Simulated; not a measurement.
# AlPt: a listed cell, distorted in several ways

How do energy, forces, pressure and gap of AlPt change under moves of single atoms, distortions that keep the symmetry? Each case is one self-consistent run.

Computed with an electronic-structure code (DFT PBE, scalar-relativistic, plane waves, PAW, unless a step's input says otherwise).

## Step 1: The starting structure

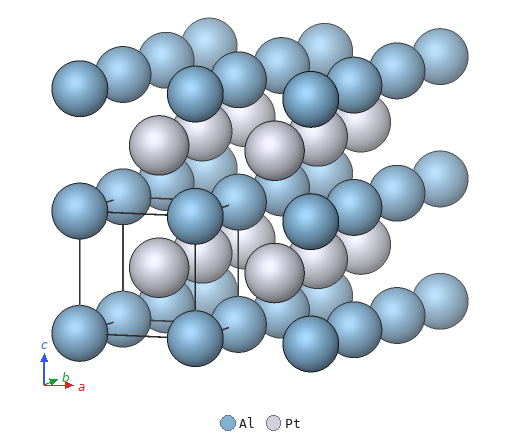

The starting structure, seen slightly off an axis (aluminium light blue, platinum light grey). 2×3×2 cells are drawn. Atoms on the faces are drawn again on the opposite ones.

As a file:

```
Al Pt
1.0
     3.09155    0.00000    0.00000
     0.00000    3.09155    0.00000
     0.00000    0.00000    3.09155
Al Pt
1 1
Direct
  0.00000 0.00000 0.00000
  0.50000 0.50000 0.50000
```

The structure comes from the Materials Project (structure only).

## Step 2: A distortion that keeps the symmetry

What differs from the listed cell: strain xx, yy, zz, yz, xz, xy = -1.0, -1.0, -1.0, +0.0, +0.0, +0.0 %.

Input file input.yaml:

```yaml
crystal:
  lattice:
    - [3.0593630061, 0.0, 0.0]
    - [0.0, 3.0593630061, 0.0]
    - [0.0, 0.0, 3.0593630061]
  atoms:
    - { symbol: Al, position: [0.0, 0.0, 0.0] }
    - { symbol: Pt, position: [0.5, 0.5, 0.5] }
basis:
  ecutwfc: 420
kpoints:
  mp_grid: { grid: [14, 14, 14] }
hamiltonian:
  xc: pbe
scf:
  occupations: { method: gaussian, width: 0.1 }
output:
  forces: true
  stress: true
  eigenvalues: true
```

Started as:

```bash
dft run input.yaml --threads 1 --pin off --max-ram 1331MiB --backend cpu --events-out ev --progress --plain --runs-dir out
```

The log of the run, shortened:

```text
Warning: RAYON_NUM_THREADS=1 ignored (pool sized by the plan → 1); use --threads N
[...]
Pseudopotentials: kind: paw
Pseudopotential: Al, paw, valence charge 3, recommended cutoff 420 eV (normal), Al.paw
Pseudopotential: Pt, paw, valence charge 18, recommended cutoff 420 eV (normal), Pt.paw
Functional definition: PBE
[...]
Crystal: 2 atoms, lattice volume = 28.635 Å³
Basis set: ecut = 420 eV, 587 PW (Γ), exchange–correlation on 48×48×48 points (8 copies of the dense FFT grid, shifted against one another)
Bands: 15, of which v1, the nominal top of the filled ones, is band 11 counted from 1 (10 counted from 0)
Symmetry: 48 space group operations
Space group: Pm-3m (ITA 221), of the structure as read, at distance tolerance 3.1e-5 Å
k-points: 120 of 2744
[...]
SCF iter   1: F=—  HF=-13062.340479 eV  |F-HF|=—  |Δ(HF+E_count)|=         —  Δρ=1.79e-3  dr2=8.04e-4  ethr=1.77e-3  ⟨swp⟩=5.0  Hψ=8721  notcnv=0
[...]
SCF iter   6: F=-13062.341388 eV  HF=-13062.341388 eV  |F-HF|=4.38e-10  |Δ(HF+E_count)|=   2.26e-8  Δρ=1.88e-6  dr2=2.02e-10  ethr=7.95e-11  ⟨swp⟩=3.0  Hψ=6008  notcnv=0
[...]
SCF converged after 6 iterations
Free energy (F): -13062.341388 eV
[...]
E sigma→0 (E₀):  -13062.339290 eV
Entropy (-TS):   -0.004196 eV (-2.098 meV/atom)
Fermi energy:    17.612906 eV
[...]
--- Forces (eV/Å), atoms counted from 1 ---
  atom   1  Al    -0.00000000     0.00000000     0.00000000
  atom   2  Pt     0.00000000     0.00000000     0.00000000
[...]
--- Stress (GPa, compression-positive) ---
        5.965290       0.000000       0.000000
        0.000000       5.965290       0.000000
        0.000000       0.000000       5.965290
  P = ⅓ Tr σ = 5.9653 GPa (59.653 kbar)
--- Band table (eV; the first three rows and the last of 120) ---
  k-point 0: bands = ["-81.3486", "-35.5747", "-35.5747", "-35.5747", "5.7754", "11.7856", "11.7856", "14.8996", "14.8996", "14.8996", "21.5279", "21.5279", "21.5279", "26.7044", "26.7044"]
[...]
```

Run time: 2.4 s. Hardware: 1 thread of an Arm CPU, shared host; peak memory 0.32 GiB.

## Step 3: Variant: occupations.width 0.15, n_extra_bands 2

input.yaml: that of step 2 with these lines changed.

```diff
@@ -15,6 +15,7 @@
 scf:
-  occupations: { method: gaussian, width: 0.1 }
+  occupations: { method: gaussian, width: 0.15 }
+  n_extra_bands: 2
 output:
   forces: true
+  eigenvalues: true
   stress: true
-  eigenvalues: true
```

Started as:

```bash
dft run input.yaml --threads 1 --pin off --max-ram 1331MiB --backend cpu --events-out ev --progress --plain --runs-dir out
```

The log of the run, shortened:

```text
Warning: RAYON_NUM_THREADS=1 ignored (pool sized by the plan → 1); use --threads N
scf.n_extra_bands = 2 over 11 filled bands (N_el = 21.0): the run solves 13 bands
[...]
[... 4 set-up lines as earlier in the session ...]
[...]
Crystal: 2 atoms, lattice volume = 28.635 Å³
Basis set: ecut = 420 eV, 587 PW (Γ), exchange–correlation on 48×48×48 points (8 copies of the dense FFT grid, shifted against one another)
Bands: 13, of which v1, the nominal top of the filled ones, is band 11 counted from 1 (10 counted from 0)
[... 2 set-up lines as earlier in the session ...]
k-points: 120 of 2744
[...]
SCF iter   1: F=—  HF=-13062.343065 eV  |F-HF|=—  |Δ(HF+E_count)|=         —  Δρ=1.76e-3  dr2=7.53e-4  ethr=1.77e-3  ⟨swp⟩=4.8  Hψ=7492  notcnv=0
[...]
SCF iter   6: F=-13062.343999 eV  HF=-13062.343999 eV  |F-HF|=1.65e-9  |Δ(HF+E_count)|=   4.78e-9  Δρ=5.30e-6  dr2=4.59e-9  ethr=2.15e-10  ⟨swp⟩=1.7  Hψ=5159  notcnv=0
[...]
SCF converged after 6 iterations
Free energy (F): -13062.343999 eV
[...]
E sigma→0 (E₀):  -13062.339402 eV
Entropy (-TS):   -0.009194 eV (-4.597 meV/atom)
Fermi energy:    17.616709 eV
[...]
--- Forces (eV/Å), atoms counted from 1 ---
  atom   1  Al    -0.00000000    -0.00000000    -0.00000000
  atom   2  Pt     0.00000000    -0.00000000    -0.00000000
[...]
--- Stress (GPa, compression-positive) ---
        5.965324      -0.000000       0.000000
        0.000000       5.965324       0.000000
        0.000000       0.000000       5.965324
  P = ⅓ Tr σ = 5.9653 GPa (59.653 kbar)
--- Band table (eV; the first three rows and the last of 120) ---
  k-point 0: bands = ["-81.3504", "-35.5763", "-35.5763", "-35.5763", "5.7754", "11.7848", "11.7848", "14.8985", "14.8985", "14.8985", "21.5280", "21.5280", "21.5280"]
[...]
```

Run time: 2.2 s. Hardware: 1 thread of an Arm CPU, shared host; peak memory 0.32 GiB.

| run | ending | energy change | pressure (GPa) | gap (eV) | force (eV/Å) | cycles | time |
| --- | --- | --- | --- | --- | --- | --- | --- |
| step 2 | converged | 0 | 6.0 | 0.00 | 0.00 | 6 | 2.4 s |
| variant | converged | -0.1 meV/atom (σ→0) | 6.0 | 0.00 | 0.00 | 6 | 2.2 s |

Changing the smearing and band count hardly moves the energy: -0.1 meV/atom.

## Step 4: A single atom displaced

The change: atom 1 (Al) moved by 0.15 Å.

Input file input.yaml:

```yaml
crystal:
  lattice:
    - [3.091546, 0.0, 0.0]
    - [0.0, 3.091546, 0.0]
    - [0.0, 0.0, 3.091546]
  atoms:
    - { symbol: Al, position: [-0.0006307524, 0.0243017571, -0.0419919354] }
    - { symbol: Pt, position: [0.5, 0.5, 0.5] }
basis:
  ecutwfc: 420
kpoints:
  mp_grid: { grid: [12, 12, 12] }
hamiltonian:
  xc: pbe
scf:
  occupations: { method: gaussian, width: 0.1 }
output:
  forces: true
  stress: true
  eigenvalues: true
```

Started as:

```bash
dft run input.yaml --threads 1 --pin off --max-ram 1331MiB --backend cpu --events-out ev --progress --plain --runs-dir out
```

The log of the run, shortened:

```text
Warning: RAYON_NUM_THREADS=1 ignored (pool sized by the plan → 1); use --threads N
[...]
[... 4 set-up lines as earlier in the session ...]
[...]
Crystal: 2 atoms, lattice volume = 29.548 Å³
Basis set: ecut = 420 eV, 587 PW (Γ), exchange–correlation on 48×48×48 points (8 copies of the dense FFT grid, shifted against one another)
Bands: 15, of which v1, the nominal top of the filled ones, is band 11 counted from 1 (10 counted from 0)
Symmetry: 1 space group operations
Space group: P1 (ITA 1), of the structure as read, at distance tolerance 3.1e-5 Å
k-points: 868 of 1728 (time reversal used)
[...]
SCF iter   1: F=—  HF=-13062.317808 eV  |F-HF|=—  |Δ(HF+E_count)|=         —  Δρ=2.05e-3  dr2=1.10e-3  ethr=1.77e-3  ⟨swp⟩=5.0  Hψ=62987  notcnv=0
[...]
SCF iter   6: F=-13062.318670 eV  HF=-13062.318670 eV  |F-HF|=5.80e-10  |Δ(HF+E_count)|=   2.28e-8  Δρ=3.90e-6  dr2=2.21e-9  ethr=1.01e-10  ⟨swp⟩=3.0  Hψ=44673  notcnv=0
[...]
SCF converged after 6 iterations
Free energy (F): -13062.318670 eV
[...]
E sigma→0 (E₀):  -13062.317119 eV
Entropy (-TS):   -0.003102 eV (-1.551 meV/atom)
Fermi energy:    16.917985 eV
[...]
--- Forces (eV/Å), atoms counted from 1 ---
  atom   1  Al     0.00824226    -0.30962530     0.50995091
  atom   2  Pt    -0.00824265     0.30963783    -0.50996653
[...]
--- Stress (GPa, compression-positive) ---
        1.490872      -0.019821       0.032753
       -0.019821       1.237405      -1.232711
        0.032753      -1.232711       0.793470
  P = ⅓ Tr σ = 1.1739 GPa (11.739 kbar)
--- Band table (eV; the first three rows and the last of 868) ---
  k-point 0: bands = ["-81.9373", "-36.1655", "-36.1651", "-36.1569", "5.3848", "11.3145", "11.3253", "14.2480", "14.2851", "14.2946", "20.8075", "20.8089", "20.8428", "25.9074", "25.9488"]
[...]
```

Run time: 28 s. Hardware: 1 thread of an Arm CPU, shared host; peak memory 0.67 GiB.

## Step 5: One atom moved

What differs from the listed cell: atom 1 (Al) moved by 0.09 Å.

input.yaml: that of step 4 with these lines changed.

```diff
@@ -6,3 +6,3 @@
   atoms:
-    - { symbol: Al, position: [-0.0006307524, 0.0243017571, -0.0419919354] }
+    - { symbol: Al, position: [0.0, 0.0, 0.0291116483] }
     - { symbol: Pt, position: [0.5, 0.5, 0.5] }
```

Started as:

```bash
dft run input.yaml --threads 1 --pin off --max-ram 1331MiB --backend cpu --events-out ev --progress --plain --runs-dir out
```

The log of the run, shortened:

```text
Warning: RAYON_NUM_THREADS=1 ignored (pool sized by the plan → 1); use --threads N
[...]
[... 4 set-up lines as earlier in the session ...]
[...]
Crystal: 2 atoms, lattice volume = 29.548 Å³
Basis set: ecut = 420 eV, 587 PW (Γ), exchange–correlation on 48×48×48 points (8 copies of the dense FFT grid, shifted against one another)
Bands: 15, of which v1, the nominal top of the filled ones, is band 11 counted from 1 (10 counted from 0)
Symmetry: 8 space group operations
Space group: P4mm (ITA 99), of the structure as read, at distance tolerance 3.1e-5 Å
k-points: 196 of 1728 (time reversal used)
[...]
SCF iter   1: F=—  HF=-13062.346043 eV  |F-HF|=—  |Δ(HF+E_count)|=         —  Δρ=1.90e-3  dr2=1.02e-3  ethr=1.77e-3  ⟨swp⟩=5.0  Hψ=14270  notcnv=0
[...]
SCF iter   6: F=-13062.346911 eV  HF=-13062.346911 eV  |F-HF|=3.09e-11  |Δ(HF+E_count)|=   1.25e-8  Δρ=7.43e-7  dr2=5.45e-11  ethr=4.69e-11  ⟨swp⟩=2.9  Hψ=9349  notcnv=0
[...]
SCF converged after 6 iterations
Free energy (F): -13062.346911 eV
[...]
E sigma→0 (E₀):  -13062.345346 eV
Entropy (-TS):   -0.003131 eV (-1.566 meV/atom)
Fermi energy:    16.921364 eV
[...]
--- Forces (eV/Å), atoms counted from 1 ---
  atom   1  Al     0.00000000     0.00000000    -0.34070527
  atom   2  Pt     0.00000000     0.00000000     0.34070616
[...]
--- Stress (GPa, compression-positive) ---
        0.385316       0.000000       0.000000
        0.000000       0.385316       0.000000
        0.000000       0.000000       0.069284
  P = ⅓ Tr σ = 0.2800 GPa (2.800 kbar)
--- Band table (eV; the first three rows and the last of 196) ---
  k-point 0: bands = ["-81.9307", "-36.1555", "-36.1555", "-36.1523", "5.3851", "11.3356", "11.3413", "14.2864", "14.2962", "14.2962", "20.7958", "20.7958", "20.8076", "25.9063", "25.9284"]
[...]
```

Run time: 6.4 s. Hardware: 1 thread of an Arm CPU, shared host; peak memory 0.37 GiB.

## Step 6: A run with other settings

input.yaml: that of step 5 with these lines changed.

```diff
@@ -13,8 +13,9 @@
 hamiltonian:
-  xc: pbe
+  xc: lda+u
 scf:
   occupations: { method: gaussian, width: 0.1 }
+  max_iter: 50
 output:
   forces: true
+  eigenvalues: true
   stress: true
-  eigenvalues: true
```

Started as:

```bash
dft run input.yaml --threads 1 --pin off --max-ram 1331MiB --backend cpu --events-out ev --progress --plain --runs-dir out
```

The log of the run:

```text
Error: YAML parse error: error: line 14 column 7: hamiltonian.xc: unknown variant `lda+u`, expected one of `lda`, `lda-pw`, `pw92`, `pbe`, `pbesol`, `rpbe`, `revpbe`, `blyp`, `pbe0`, `revpbe0`, `b3lyp`, `b3lyp5`, `hse06`, `wpbeh`, `hiss`, `lc_wpbe`, `cam_b3lyp`, `hf`, `r2scan`, `r2scanh`, `r2scan0`, `r2scan50`
  --> <input>:14:7
   |
12 |   mp_grid: { grid: [12, 12, 12] }
13 | hamiltonian:
14 |   xc: lda+u
   |       ^ hamiltonian.xc: unknown variant `lda+u`, expected one of `lda`, `lda-pw`, `pw92`, `pbe`, `pbesol`, `rpbe`, `revpbe`, `blyp`, `pbe0`, `revpbe0`, `b3lyp`, `b3lyp5`, `hse06`, `wpbeh`, `hiss`, `lc_wpbe`, `cam_b3lyp`, `hf`, `r2scan`, `r2scanh`, `r2scan0`, `r2scan50`
15 | scf:
16 |   occupations: { method: gaussian, width: 0.1 }
   |
```

Wall time 0.01 s (1 thread, shared host); peak memory 0.05 GiB.

## Step 7: Diagnosis

The program refused the input before any cycle. It says: «line 14 column 7: hamiltonian.xc: unknown variant `lda+u`, expected one of `lda`, `lda-pw`, `pw92`, `pbe`, `pbesol`, `rpbe`, `revpbe`, `blyp`, ...»

The suspect setting: hamiltonian.xc is lda+u. The functional or method isn't one that the program knows by that name.

Fix: set hamiltonian.xc to pbe. Any name on the list would pass the check; a listed functional of a like name need not be the same functional.

## Step 8: Forces of step 5

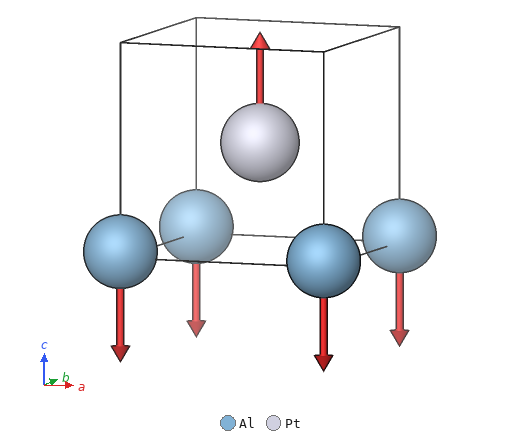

The distorted cell with the forces as red arrows; the longest stands for 0.34 eV/Å.

## Step 9: All points side by side

| step | case | energy (meV/atom) | pressure (GPa) | largest force (eV/Å) | gap on the mesh (eV) |
| --- | --- | --- | --- | --- | --- |
| 2 | a distortion that keeps the symmetry | +0.0 | 6.0 | 0.00 | 0.00 |
| 4 | a single atom displaced | +11.1* | 1.2 | 0.60 | 0.00 |
| 5 | one atom moved | -3.0* | 0.3 | 0.34 | 0.00 |

Energies are counted from step 2, with the smearing taken to zero; a star marks another k mesh, which can shift energies by itself, so starred rows don't rank against the others. A gap of 0.00 means none on the mesh at this level.

What this shows: Among the distorted cells of the listed formula and level the largest force, 0.60 eV/Å, comes in step 4, shared by 2 atoms. The distorted cells of the listed formula and level show no gap on the mesh. The runs treat Pt without spin-orbit coupling.
